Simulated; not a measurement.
**H_i (antibonding, by C) (+1) in a 108-atom cell of SiC (P6_3mc)**

Wanted: the geometry of H_i (antibonding, by C) at charge +1 in SiC (P6_3mc), and the states that it brings. We take a cell of 108 host atoms with 1 H put in.

Main program and level: unnamed code; plane-wave PAW DFT, r2SCAN; relaxation and single points of a defect supercell at fixed charge in a uniform background.

## (1) Set-up

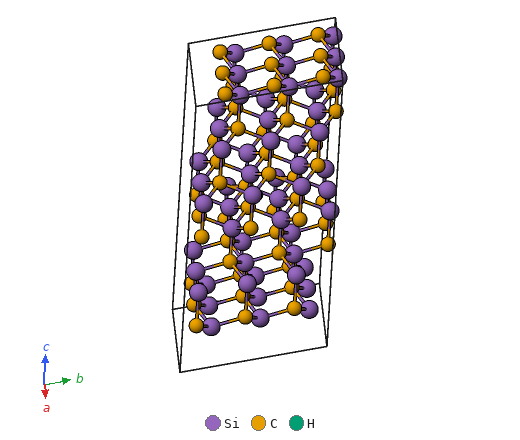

The cell as given, slightly off an axis (silicon purple, carbon orange, hydrogen teal). H lies hidden behind other atoms in this view.

The cell holds 109 atoms: 54 Si, 54 C and 1 H. Its edges and angles: a = 9.375 Å, b = 9.375 Å, c = 15.334 Å, α = 90.0°, β = 90.0°, γ = 120.0°. It derives from SiC (space group P6_3mc). Nearest the centre at fractional (0.491, 0.509, 0.566): H109 at 0.00 Å, C59 at 1.12 Å, Si51 at 1.87 Å, Si101 at 1.87 Å, Si53 at 1.87 Å, C57 at 2.30 Å, C71 at 2.31 Å, C23 at 2.31 Å. The cell carries charge +1.

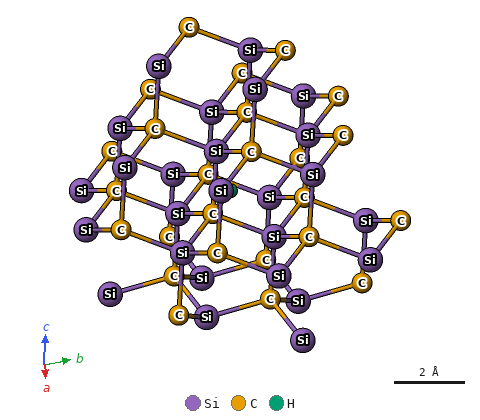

The atoms within 5 Å of the centre.

Known beforehand: the electronic dielectric constant, (7.09, 7.09, 7.35), and the static one, (10.43, 10.43, 10.95), computed on the host (DFPT, PBEsol, on the r2SCAN cell), and a cell off the functional's own equilibrium shifts the ionic part.

The relaxed host is scaled by +1.5 % along all axes; the dielectric constants are those of the unstrained host.

The cell's shortest repeat is 9.4 Å.

## (2) Relaxation, r2SCAN

Random displacements of about 0.05 Å break the site symmetry at the start, so that the relaxation can reach a distorted minimum if there is one. Forces are taken at one point at (¼, ¼, ¼). The cell holds 1 electron fewer than the neutral one, with a uniform background that keeps it neutral on the whole.

qp1.relax/input.yaml

```yaml
crystal:
  lattice:
    - [9.37453485, 0.0, 0.0]
    - [-4.68726743, 8.11858533, 0.0]
    - [0.0, 0.0, 15.33448237]
  atoms:
    - { symbol: Si, position: [0.11111111, 0.22222222, 0.8329854] }
    - { symbol: Si, position: [0.22222222, 0.11111111, 0.3329854] }
    - { symbol: Si, position: [0.22222222, 0.11111111, 0.66650102] }
[... 1 atom line left out ...]
    - { symbol: Si, position: [0.0, 0.0, 0.49972248] }
[... 3 atom lines left out ...]
    - { symbol: C, position: [0.11111111, 0.22222222, 0.70799668] }
[... 1 atom line left out ...]
    - { symbol: C, position: [0.22222222, 0.11111111, 0.54152848] }
[... 2 atom lines left out ...]
    - { symbol: Si, position: [0.22222222, 0.44444444, 0.3329854] }
    - { symbol: Si, position: [0.22222222, 0.44444444, 0.66650102] }
[... 1 atom line left out ...]
    - { symbol: Si, position: [0.0, 0.33333333, 0.49972248] }
[... 3 atom lines left out ...]
    - { symbol: C, position: [0.11111111, 0.55555556, 0.70799668] }
[... 1 atom line left out ...]
    - { symbol: C, position: [0.22222222, 0.44444444, 0.54152848] }
[... 3 atom lines left out ...]
    - { symbol: Si, position: [0.22222222, 0.77777778, 0.66650102] }
[... 1 atom line left out ...]
    - { symbol: Si, position: [0.0, 0.66666667, 0.49972248] }
[... 5 atom lines left out ...]
    - { symbol: C, position: [0.22222222, 0.77777778, 0.54152848] }
[... 1 atom line left out ...]
    - { symbol: Si, position: [0.44444444, 0.22222222, 0.8329854] }
[... 1 atom line left out ...]
    - { symbol: Si, position: [0.55555556, 0.11111111, 0.66650102] }
[... 1 atom line left out ...]
    - { symbol: Si, position: [0.33333333, 0.0, 0.49972248] }
[... 3 atom lines left out ...]
    - { symbol: C, position: [0.44444444, 0.22222222, 0.70799668] }
[... 1 atom line left out ...]
    - { symbol: C, position: [0.55555556, 0.11111111, 0.54152848] }
[... 1 atom line left out ...]
    - { symbol: Si, position: [0.44444444, 0.55555556, 0.8329854] }
    - { symbol: Si, position: [0.55555556, 0.44444444, 0.3329854] }
    - { symbol: Si, position: [0.55555556, 0.44444444, 0.66650102] }
[... 1 atom line left out ...]
    - { symbol: Si, position: [0.33333333, 0.33333333, 0.49972248] }
[... 2 atom lines left out ...]
    - { symbol: C, position: [0.33333333, 0.33333333, 0.37436694] }
    - { symbol: C, position: [0.44444444, 0.55555556, 0.70799668] }
[... 1 atom line left out ...]
    - { symbol: C, position: [0.55555556, 0.44444444, 0.54152848] }
[... 2 atom lines left out ...]
    - { symbol: Si, position: [0.55555556, 0.77777778, 0.3329854] }
    - { symbol: Si, position: [0.55555556, 0.77777778, 0.66650102] }
[... 1 atom line left out ...]
    - { symbol: Si, position: [0.33333333, 0.66666667, 0.49972248] }
[... 2 atom lines left out ...]
    - { symbol: C, position: [0.33333333, 0.66666667, 0.37436694] }
    - { symbol: C, position: [0.44444444, 0.88888889, 0.70799668] }
[... 1 atom line left out ...]
    - { symbol: C, position: [0.55555556, 0.77777778, 0.54152848] }
[... 5 atom lines left out ...]
    - { symbol: Si, position: [0.66666667, 0.0, 0.49972248] }
[... 7 atom lines left out ...]
    - { symbol: Si, position: [0.77777778, 0.55555556, 0.8329854] }
[... 1 atom line left out ...]
    - { symbol: Si, position: [0.88888889, 0.44444444, 0.66650102] }
[... 1 atom line left out ...]
    - { symbol: Si, position: [0.66666667, 0.33333333, 0.49972248] }
[... 2 atom lines left out ...]
    - { symbol: C, position: [0.66666667, 0.33333333, 0.37436694] }
    - { symbol: C, position: [0.77777778, 0.55555556, 0.70799668] }
[... 1 atom line left out ...]
    - { symbol: C, position: [0.88888889, 0.44444444, 0.54152848] }
[... 2 atom lines left out ...]
    - { symbol: Si, position: [0.88888889, 0.77777778, 0.3329854] }
    - { symbol: Si, position: [0.88888889, 0.77777778, 0.66650102] }
[... 1 atom line left out ...]
    - { symbol: Si, position: [0.66666667, 0.66666667, 0.49972248] }
[... 2 atom lines left out ...]
    - { symbol: C, position: [0.66666667, 0.66666667, 0.37436694] }
    - { symbol: C, position: [0.77777778, 0.88888889, 0.70799668] }
[... 1 atom line left out ...]
    - { symbol: C, position: [0.88888889, 0.77777778, 0.54152848] }
[... 1 atom line left out ...]
    - { symbol: H, position: [0.490717, 0.509283, 0.565909] }
  host:
    repeats: [3, 3, 1]
    atoms:
      - { symbol: Si, position: [0.33333333, 0.66666667, 0.8329854] }
      - { symbol: Si, position: [0.66666667, 0.33333333, 0.3329854] }
      # ... 10 more atoms of the perfect host
total_charge: 1
basis:
  ecutwfc: 500
  xc_grid: 2
hamiltonian:
  xc: r2scan
  pseudopotentials: { kind: paw, paw: { folder: soft_1 } }
kpoints:
  mp_grid: { grid: [1, 1, 1], shift: [0.25, 0.25, 0.25] }
scf:
  occupations: { method: fixed }
  max_iter: 80
output:
  forces: true
  charged_corrections:
    epsilon: [7.09, 7.09, 7.35]
    static_epsilon: [10.43, 10.43, 10.95]
    defect_position: [0.490717, 0.509283, 0.565909]
relax:
  f_tol: 0.02
  max_steps: 80
  random_displacement: { amplitude: 0.05, seed: 6418 }
checkpoint:
  write: "../qp1.relax.run"
  compress: false
  write_wavefunctions: true
  write_every: 100000
```

The run is started by

```
$ dft run input.yaml --threads 8 --pin off --max-ram 15073MiB --backend cpu --events-out ev --progress --plain --runs-dir out
```

Numbers of over 12 decimals in the logs are rounded to 6 here.

The program printed:

```text
[... repeated set-up lines and file paths are left out, and long positions are rounded to six places ...]
Engine: dft, aarch64-unknown-linux-gnu
Pseudopotentials: kind: paw
Pseudopotential: Si, paw, valence charge 4, recommended cutoff 500 eV (meta_gga), soft_1/Si.paw
Pseudopotential: C, paw, valence charge 4, recommended cutoff 500 eV (meta_gga), soft_1/C.paw
Pseudopotential: H, paw, valence charge 1, recommended cutoff 500 eV (meta_gga), soft_1/H.paw
Functional definition: r2SCAN
  parameter k0 = 0.174
  parameter k1 = 0.065
  parameter a1 = 4.9479
  exchange = r2scan_x(k0 = k0, k1 = k1, a1 = a1)
  correlation = r2scan_c
Crystal: 109 atoms, lattice volume = 1167.076 Å³
Basis set: ecut = 500 eV, 29623 PW (Γ), exchange–correlation on 144×144×240 points (8 copies of the dense FFT grid, shifted against one another)
Bands: 325, of which v1, the nominal top of the filled ones, is band 216 counted from 1 (215 counted from 0)
Symmetry: 1 space group operations
k-points: 1
Non-local potential: Si, projectors of the file, l = 0: 2, l = 1: 2, l = 2: 1
Non-local potential: C, projectors of the file, l = 0: 2, l = 1: 2, l = 2: 1
Non-local potential: H, projectors of the file, l = 0: 2, l = 1: 1
PAW form: soft (Blöchl's): semilocal exchange-correlation on the pseudo side does not see the compensation charge
PAW frozen core: Si, regenerated for the run's functional (the file was generated under x = pbe(κ = 0.804, μ = 0.219515), c = pbe(β = 0.066725))
PAW frozen core: C, regenerated for the run's functional (the file was generated under x = pbe(κ = 0.804, μ = 0.219515), c = pbe(β = 0.066725))
PAW one-centre angular grid: Si, 302 points (default); XC on 160 Gauss nodes
PAW one-centre angular grid: C, 302 points (default); XC on 219 of its mesh's 2255 points in the sphere
PAW one-centre angular grid: H, 302 points (default); XC on 160 Gauss nodes
Initial density: superposition of atomic densities (chi_scale 0.1, normalization cell, long waves kept (reshape's long-wave potential 0.02 eV rms))
Initial wavefunctions: pseudopotential atomic-orbital guess
Functional: x = r2scan, c = r2scan; τ floored in thin density (d = 2e-4 eV/Å³)
SCF iter   1: F=—  HF=-48210.615511 eV  |F-HF|=—  |Δ(HF+E_count)|=         —  Δρ=1.26e-1  dr2=2.34e2  dr2_τ=2.51e1  ethr=3.10e-3  ⟨swp⟩=5.0  Hψ=1109  notcnv=0  defer=105
preconditioner: auto → Resta (q_TF=auto, 2.312 Å⁻¹)  ε∞=3.9  [insulator: Δε(μ)=4.292 eV  Ē_g=13.282 eV  n_scr=244 (ndim 8)  ℏωp=22.6 eV  f_vac=0.000  ε∞_Penn≈3.9]
SCF iter   2: F=—  HF=-48152.533500 eV  |F-HF|=—  |Δ(HF+E_count)|=    5.81e1  Δρ=4.63e-2  dr2=2.33e1  dr2_τ=2.73e0  ethr=3.10e-3  ⟨swp⟩=4.0  Hψ=753  notcnv=0  defer=104
SCF iter   3: F=—  HF=-48154.413123 eV  |F-HF|=—  |Δ(HF+E_count)|=    1.88e0  Δρ=1.85e-2  dr2=2.65e0  dr2_τ=8.31e-2  ethr=3.10e-3  ⟨swp⟩=2.0  Hψ=501  notcnv=0  defer=104
SCF iter   4: F=—  HF=-48154.922080 eV  |F-HF|=—  |Δ(HF+E_count)|=   5.09e-1  Δρ=1.51e-3  dr2=1.94e-2  dr2_τ=2.52e-3  ethr=6.13e-4  ⟨swp⟩=3.0  Hψ=440  notcnv=0  defer=107
SCF iter   5: F=—  HF=-48154.927637 eV  |F-HF|=—  |Δ(HF+E_count)|=   5.56e-3  Δρ=4.57e-4  dr2=2.84e-3  dr2_τ=2.64e-4  ethr=4.49e-6  ⟨swp⟩=3.0  Hψ=442  notcnv=0  defer=107
SCF iter   6: F=—  HF=-48154.927557 eV  |F-HF|=—  |Δ(HF+E_count)|=   8.00e-5  Δρ=1.22e-4  dr2=2.06e-4  dr2_τ=2.08e-5  ethr=6.58e-7  ⟨swp⟩=2.0  Hψ=441  notcnv=0  defer=107
SCF iter   7: F=-48154.927590 eV  HF=-48154.927590 eV  |F-HF|=6.53e-7  |Δ(HF+E_count)|=   3.21e-5  Δρ=2.94e-5  dr2=9.23e-6  dr2_τ=6.99e-7  ethr=2.31e-9  ⟨swp⟩=3.0  Hψ=1198  notcnv=0
SCF 1 converged in 7 iterations: F = -48154.927590 eV  dr2 = 9.23e-6
  greatest PAW one-centre occupation: 0.666 electrons in one spin orbital (limit 2), on the C atom at site 58 (counted from 0), in its partial waves of l = 0
relax step   1: F+E_penalty+E_count = -48154.92759028 eV  Δ(F+E_penalty+E_count) = +0.000e0 eV  max|allowed force component| = 2.561e0 eV/Å  Δτ_max = 0.0000 Å  (7 SCF iters, dr2 threshold 1.00e-5 eV, accepted)
[... the SCF cycles and remarks between the steps are left out from here to the last step ...]
relax step   2: F+E_penalty+E_count = -48157.78746849 eV  Δ(F+E_penalty+E_count) = -2.860e0 eV  max|allowed force component| = 1.055e0 eV/Å  Δτ_max = 0.1250 Å  (6 SCF iters, dr2 threshold 1.00e-4 eV, accepted)
relax step   3: F+E_penalty+E_count = -48158.27877402 eV  Δ(F+E_penalty+E_count) = -4.913e-1 eV  max|allowed force component| = 5.198e0 eV/Å  Δτ_max = 0.2000 Å  (6 SCF iters, dr2 threshold 6.95e-5 eV, accepted)
relax step   4: F+E_penalty+E_count = -48158.64934524 eV  Δ(F+E_penalty+E_count) = -3.706e-1 eV  max|allowed force component| = 5.968e-1 eV/Å  Δτ_max = 0.1388 Å  (5 SCF iters, dr2 threshold 1.00e-4 eV, accepted)
relax step   5: F+E_penalty+E_count = -48158.66057877 eV  Δ(F+E_penalty+E_count) = -1.123e-2 eV  max|allowed force component| = 3.991e-1 eV/Å  Δτ_max = 0.0519 Å  (4 SCF iters, dr2 threshold 2.23e-5 eV, accepted)
relax step   6: F+E_penalty+E_count = -48158.66765738 eV  Δ(F+E_penalty+E_count) = -7.079e-3 eV  max|allowed force component| = 1.342e-1 eV/Å  Δτ_max = 0.0758 Å  (4 SCF iters, dr2 threshold 9.96e-6 eV, accepted)
relax step   7: F+E_penalty+E_count = -48158.66994053 eV  Δ(F+E_penalty+E_count) = -2.283e-3 eV  max|allowed force component| = 9.628e-2 eV/Å  Δτ_max = 0.0307 Å  (4 SCF iters, dr2 threshold 2.04e-6 eV, accepted)
relax step   8: F+E_penalty+E_count = -48158.67363624 eV  Δ(F+E_penalty+E_count) = -3.696e-3 eV  max|allowed force component| = 5.359e-2 eV/Å  Δτ_max = 0.0822 Å  (5 SCF iters, dr2 threshold 1.05e-6 eV, accepted)
relax step   9: F+E_penalty+E_count = -48158.67381909 eV  Δ(F+E_penalty+E_count) = -1.829e-4 eV  max|allowed force component| = 2.752e-2 eV/Å  Δτ_max = 0.0065 Å  (4 SCF iters, dr2 threshold 8.90e-7 eV, accepted)
SCF iter   1: F=—  HF=-48158.674457 eV  |F-HF|=—  |Δ(HF+E_count)|=         —  Δρ=1.09e-4  dr2=1.19e-4  dr2_τ=7.52e-5  ethr=2.81e-7  ⟨swp⟩=4.0  Hψ=617  notcnv=0  defer=107
SCF iter   2: F=—  HF=-48158.674468 eV  |F-HF|=—  |Δ(HF+E_count)|=   1.11e-5  Δρ=5.81e-5  dr2=3.16e-5  dr2_τ=5.30e-7  ethr=2.75e-8  ⟨swp⟩=2.0  Hψ=531  notcnv=0  defer=107
SCF iter   3: F=—  HF=-48158.673989 eV  |F-HF|=—  |Δ(HF+E_count)|=   4.79e-4  Δρ=1.01e-5  dr2=9.24e-7  dr2_τ=1.04e-7  ethr=7.32e-9  ⟨swp⟩=2.0  Hψ=437  notcnv=0  defer=104
SCF iter   4: F=-48158.673990 eV  HF=-48158.673990 eV  |F-HF|=1.58e-8  |Δ(HF+E_count)|=   2.30e-7  Δρ=2.53e-6  dr2=5.93e-8  dr2_τ=3.49e-9  ethr=2.31e-11  ⟨swp⟩=5.0  Hψ=1139  notcnv=0
SCF 10 converged in 4 iterations: F = -48158.673990 eV  dr2 = 5.93e-8
relax step  10: F+E_penalty+E_count = -48158.67398961 eV  Δ(F+E_penalty+E_count) = -1.705e-4 eV  max|allowed force component| = 9.649e-3 eV/Å  Δτ_max = 0.0044 Å  (4 SCF iters, accepted)
NSCF: frozen V_eff on 1 k-points
the band table was solved once a step of the walk had ended and its energy, with any forces and stress, was formed, with the checks that follow a solve (1704 applications of the Hamiltonian). They found nothing against the state; [...]
iter 1 solved again at ethr=1.37e-11 eV; its pass at ethr=3.10e-3 eV (dr2=5.93e-8 eV) is discarded
SCF iter   1: F=—  HF=-48158.673990 eV  |F-HF|=—  |Δ(HF+E_count)|=         —  Δρ=2.53e-6  dr2=5.93e-8  dr2_τ=3.49e-9  ethr=1.37e-11  ⟨swp⟩=1.0  Hψ=903  notcnv=0
SCF iter   2: F=-48158.673990 eV  HF=-48158.673990 eV  |F-HF|=1.02e-8  |Δ(HF+E_count)|=   1.54e-8  Δρ=1.51e-6  dr2=1.99e-8  dr2_τ=5.11e-10  ethr=1.37e-11  ⟨swp⟩=3.0  Hψ=761  notcnv=0
SCF 11 converged in 2 iterations: F = -48158.673990 eV  dr2 = 1.99e-8
NSCF: frozen V_eff on 1 k-points
the band table was solved once a step of the walk had ended and its energy, with any forces and stress, was formed, with the checks that follow a solve (1054 applications of the Hamiltonian). They found nothing against the state; [...]
SCF converged after 2 iterations
Free energy (F): -48158.673990 eV
Harris-Foulkes:  -48158.673990 eV  (|F-HF|=1.02e-8)
Internal energy: -48158.673990 eV  (E = F + TS)
E sigma→0 (E₀):  -48158.673990 eV
Fermi energy:    8.592110 eV
--- Per-component energies (eV) ---
  E_band       = 1174.462601
  E_kinetic    = 7082.034147
  E_local      = -5287.150819  (includes V_loc(G=0)·N_el)
  E_nonlocal   = 2352.221119
  E_hartree    = 1764.357932
  E_xc         = -5433.550235
  E_vxc        = -6301.463177  (∫ρ·V_xc dr)
  E_paw        = -33463.766062  (= ΣΔE_a)
  E_vpaw       = -493.831600  (= ΣTr[D̂ρ^β])
  E_aug_tail   = 0.000746  (compensation charges beyond the density's cutoff)
  E_vtau       = 293.936279  (kinetic-family band-sum trace: ∫τ·v_τ [+ j·A + Jᵃ·Aᵃ] dr)
  E_ewald      = -15167.355641
  E_core_change = -5.465177  (= ΣΔE_core)
  E_smearing   = -0.000000  (= −TS)
  E_closure    = 0.000000  (closes the sum)
  E_deformation_potential = 17.317986  (in the stress; not in F)
  Σ components = -48158.673990   (vs F -48158.673990, Δ=0.00e0)
--- Forces (eV/Å), atoms counted from 1 ---
  atom   1  Si     0.00185798     0.00049334     0.00121164
  atom   2  Si    -0.00089228    -0.00175820    -0.00163141
  [... 12 atoms left out ...]
  atom  15  Si    -0.00140824     0.00025435    -0.00532370
  [... 7 atoms left out ...]
  atom  23  C      0.00066267    -0.00079389     0.00103807
  [... 27 atoms left out ...]
  atom  51  Si    -0.00034196    -0.00009322     0.00033402
  [... 1 atom left out ...]
  atom  53  Si    -0.00905450    -0.00572825    -0.00336304
  [... 3 atoms left out ...]
  atom  57  C      0.00007727    -0.00094332    -0.00199068
  [... 1 atom left out ...]
  atom  59  C     -0.00381183     0.00968910     0.00457025
  [... 3 atoms left out ...]
  atom  63  Si    -0.00118869     0.00244071    -0.00319992
  [... 7 atoms left out ...]
  atom  71  C      0.00111490    -0.00061530     0.00024137
  [... 29 atoms left out ...]
  atom 101  Si    -0.00011438     0.00345084    -0.00110950
  [... 7 atoms left out ...]
  atom 109  H      0.00315918    -0.00408025     0.00062757
  max |Σ_I F_I| component: 9.40e-2 eV/Å
--- Charged-cell corrections in eV (Makov–Payne, q = +1.000 e, ε = [10.430, 10.430, 10.950]) ---
  F (periodic)     = -48158.673990  (uncorrected; the corrections below are reported, never added to it)
  E_corr1          = +0.164062  (monopole, q²α_M/2ε̄L, of the cell on which ε is isotropic)
  F Makov-Payne    = -48158.509928  (F + E_corr1; no measured alignment; for a localised charge, not one spread in a band: unchecked)
  no potential alignment in this run, which stands beside a crystal: run the host's input off dft write-host-input, and read the two finished runs by dft place-levels (neither reads a slab, a wire or a sheet, whose cell leaves a vacuum)
--- Band table (eV) ---
  k-point 0: bands = ["-7.0061", "-6.4934", "-6.3219", "-6.1634", [... 317 left out ...] "17.2213", "17.2800", "17.2986", "17.3533"]
--- Relaxed structure (10 steps of the walk, 10 accepted, 0 SCFs on fresh bases) ---
  F+E_penalty+E_count = -48158.67398961 eV   max|allowed force component| = 9.649e-3 eV/Å
  atoms:
    - { symbol: Si, position: [0.112055, 0.221821, 0.833628] }
    - { symbol: Si, position: [0.221325, 0.110044, 0.331589] }
    [... 12 atoms left out ...]
    - { symbol: Si, position: [0.222152, 0.443530, 0.667281] }
    [... 7 atoms left out ...]
    - { symbol: C, position: [0.221396, 0.443391, 0.541246] }
    [... 27 atoms left out ...]
    - { symbol: Si, position: [0.557863, 0.443828, 0.672004] }
    [... 1 atom left out ...]
    - { symbol: Si, position: [0.316576, 0.319679, 0.496109] }
    [... 3 atoms left out ...]
    - { symbol: C, position: [0.445541, 0.555377, 0.708318] }
    [... 1 atom left out ...]
    - { symbol: C, position: [0.555786, 0.447884, 0.544866] }
    [... 3 atoms left out ...]
    - { symbol: Si, position: [0.557277, 0.778698, 0.667217] }
    [... 7 atoms left out ...]
    - { symbol: C, position: [0.557367, 0.779231, 0.541306] }
    [... 29 atoms left out ...]
    - { symbol: Si, position: [0.680181, 0.682510, 0.496799] }
    [... 7 atoms left out ...]
    - { symbol: H, position: [0.481994, 0.511176, 0.545187] }
```

Wall time 2.3 min (8 threads of Arm Neoverse V2, shared host); peak memory 3.1 GiB.

The steps of the relaxation:

```tsv
step	energy less that of the first step (eV)	largest force component (eV/Å)
1	0.0000	2.5607
2	-2.8599	1.0546
3	-3.3512	5.1984
4	-3.7218	0.5968
5	-3.7330	0.3991
6	-3.7401	0.1342
7	-3.7424	0.0963
8	-3.7460	0.0536
9	-3.7462	0.0275
10	-3.7464	0.0096
```

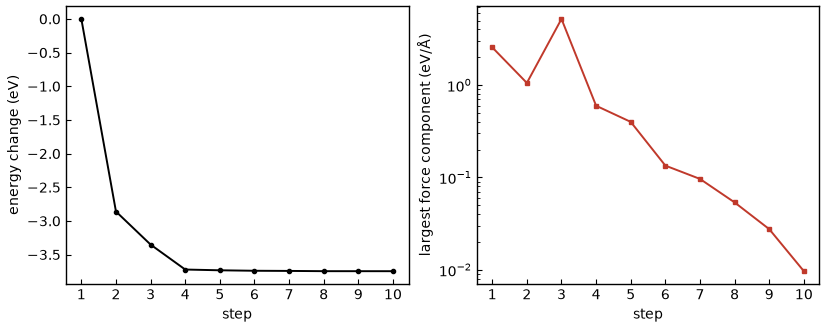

Energy and largest force along the relaxation.

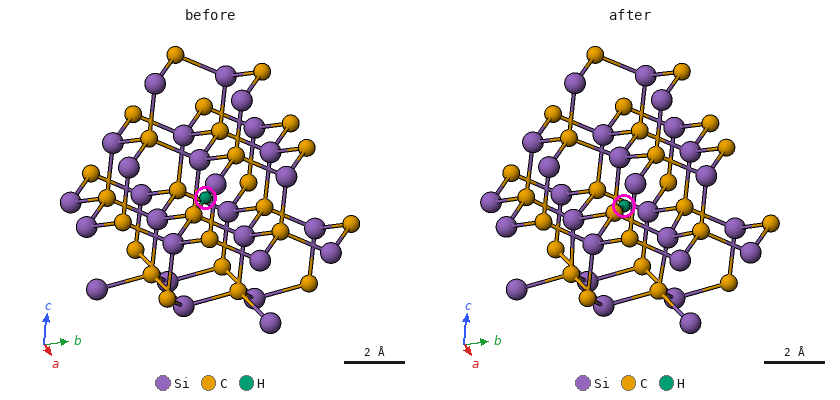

Before and after: the atoms that start within 5 Å of the centre. H109, which moves most, is ringed if it is among them.

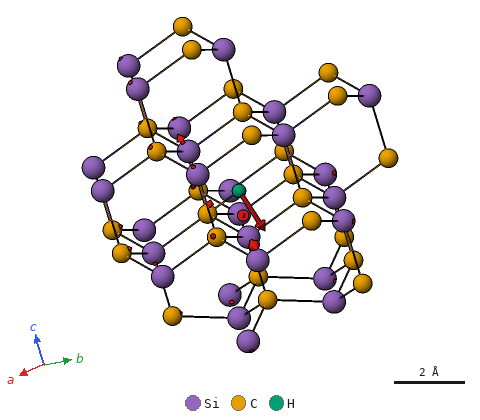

Displacements in the relaxation from the typed sites near the centre, exaggerated, the mean shift taken out; the longest in the cell stands for 0.33 Å.

The atoms that moved most (Å, from the sites as typed, ahead of the random displacement, the mean shift of all atoms taken out):

```tsv
atom	dx	dy	dz	length
H109	-0.093	0.013	-0.316	0.330
Si53	-0.096	-0.113	-0.054	0.158
Si101	0.050	0.126	-0.043	0.142
Si51	0.022	-0.008	0.086	0.089
C59	-0.016	0.025	0.053	0.061
C107	0.024	0.019	0.013	0.034
C11	-0.002	-0.028	0.012	0.031
C95	-0.029	0.008	0.005	0.031
```

The largest force component ends at 0.0096 eV/Å, within the tolerance of 0.02 eV/Å. The energy fell by 3.75 eV, counted from the randomly displaced start.

Neighbours of H109 at the end:

```tsv
atom	distance (Å)
C59	1.114
Si53	1.847
Si101	1.897
C23	2.196
C71	2.245
Si51	2.266
Si65	2.577
C57	2.586
```

(Continued in part 2 of 2.)

[Logs are printed without paths, hosts, clocks, repeated set-up lines and the standing remarks that a program may print on its own settings, such as how far it seeks lower states.]

[Hosts, paths, dates, database ids (printed as entryN), source tags and the programs' standing remarks are cut or masked in the printed files.]

[A defect's name tells the site on which it was built; relaxed atoms can leave that site.]

[For some hosts the program warned that the k-mesh of the response run may be too coarse for force constants and the static dielectric constant; such warnings are not shown here.]
